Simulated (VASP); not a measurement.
# Density of states of BaZrO₃

BaZrO₃, cubic, space group Pm3̄m (No. 221), a = 4.159 Å. Calculated in VASP with the LDA functional (7 × 7 × 7 k-points). The cell was relaxed with LDA. Zero is the top of the valence band.

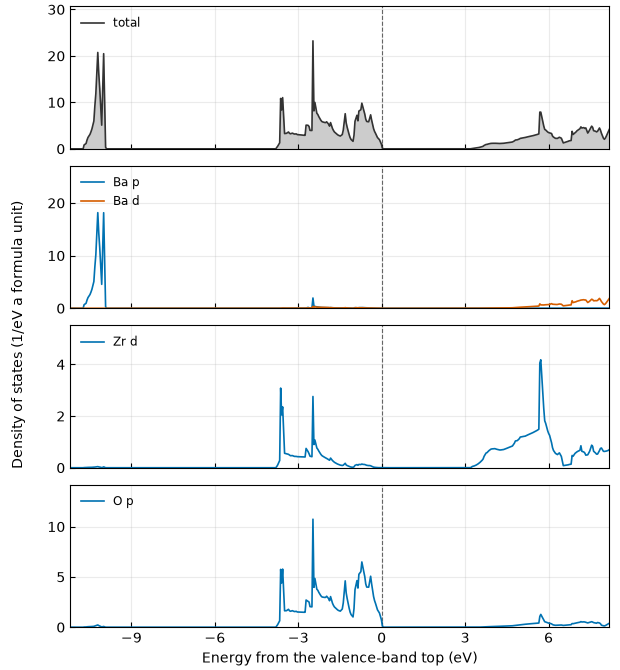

## Read from the plot

1. How wide is the gap?
2. Which orbitals make up the uppermost eV of the valence band?
3. And the first eV of empty states?

## Answers

1. 3.17 eV on this mesh, 3.11 eV along a band path.
2. Mostly O p (about 65 %).
3. Mostly Zr d (about 60 %).

Gaps from LDA tend to fall short of measured ones. Shares are parts of the total, and like the curves by orbital they count only what lies inside spheres round the atoms.

Run time: 26 s on 2 MPI ranks of AMD EPYC 7R43 (Zen 3), shared host (VASP, SCF and DOS, LDA, BaZrO3, 5 atoms, k-mesh 7×7×7, cutoff 520 eV).
